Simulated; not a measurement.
The calculation's input:

```
crystal:
  lattice:
    - [5.7324267039, 0.0, 0.0]
    - [-2.866213352, 4.964427151, 0.0]
    - [0.0, 0.0, 4.36563978]
  atoms:
    - { symbol: Mg, position: [0.66666667, 0.33333333, 0.75] }
    - { symbol: Mg, position: [0.33333333, 0.66666667, 0.25] }
    - { symbol: Zn, position: [0.67971024, 0.83985512, 0.75] }
    - { symbol: Zn, position: [0.16014488, 0.32028976, 0.75] }
    - { symbol: Zn, position: [0.16014488, 0.83985512, 0.75] }
    - { symbol: Zn, position: [0.83985512, 0.67971024, 0.25] }
    - { symbol: Zn, position: [0.83985512, 0.16014488, 0.25] }
    - { symbol: Zn, position: [0.32028976, 0.16014488, 0.25] }
basis:
  ecutwfc: 500
  fft_grid_basis: typed
kpoints:
  mp_grid: { grid: [9, 9, 8] }
hamiltonian:
  xc: r2scan
  pseudopotentials: { kind: paw }
scf:
  occupations: { method: gaussian, width: 0.05 }
output:
  forces: true
  stress: true
  eigenvalues: true
  bader: true
  write_density: true
  volumetric_format: npy
  elf: true
```

Launched as:

```sh
dft run input.yaml --threads 2 --pin off --max-ram 4096MiB --backend cpu --events-out ev --progress --plain --runs-dir out
```

The picture shows the conventional cell (a = 5.73 Å, b = 5.73 Å, c = 4.37 Å, α = 90.00°, β = 90.00°, γ = 120.00°).

Space group P6_3/mmc. The cell comes from a database of computed structures, not from a measurement.

The calculation used DFT r2SCAN, scalar-relativistic, plane waves, PAW.

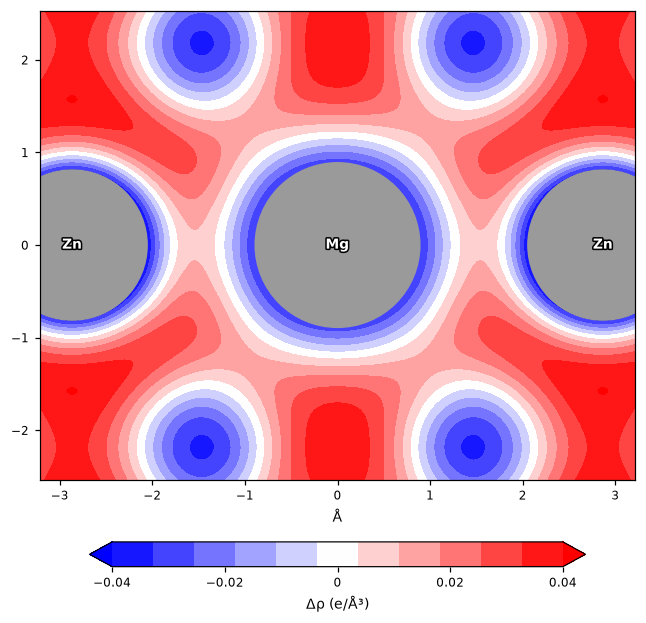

MgZn$_{3}$. Deformation density (self-consistent density less superposed neutral spherical atoms): a map on the (010) plane of the conventional cell, with grey discs over the atomic cores. Cores are masked to 0.9 Å (Mg) and 0.8 Å (Zn).

In a PAW calculation such maps are meaningful between the atoms, not at the nuclei.

Describe the bonding charge.

Answer. Zn–Zn (2.70 Å): Δρ is +0.03 e/Å³ at the midpoint (this contact isn't in the plane drawn).
- Mg–Zn (2.78 Å): Δρ is +0.009 e/Å³ at the midpoint.
- Over the whole cell, outside the masked cores, the largest gain, 0.04 e/Å³, lies 1.6 Å from a zinc nucleus and 1.8 Å from a magnesium one, and the largest loss lies at the edge of the masked core of Zn.
- The rearranged charge, half the integral of |Δρ|, is about 0.16 e an atom.

The run behind this (8 atoms in its input) took 1.8 min on 2 threads of Arm Neoverse N1, with a peak memory of 0.88 GiB. The host was shared, so the time is rough. The program was a development build.
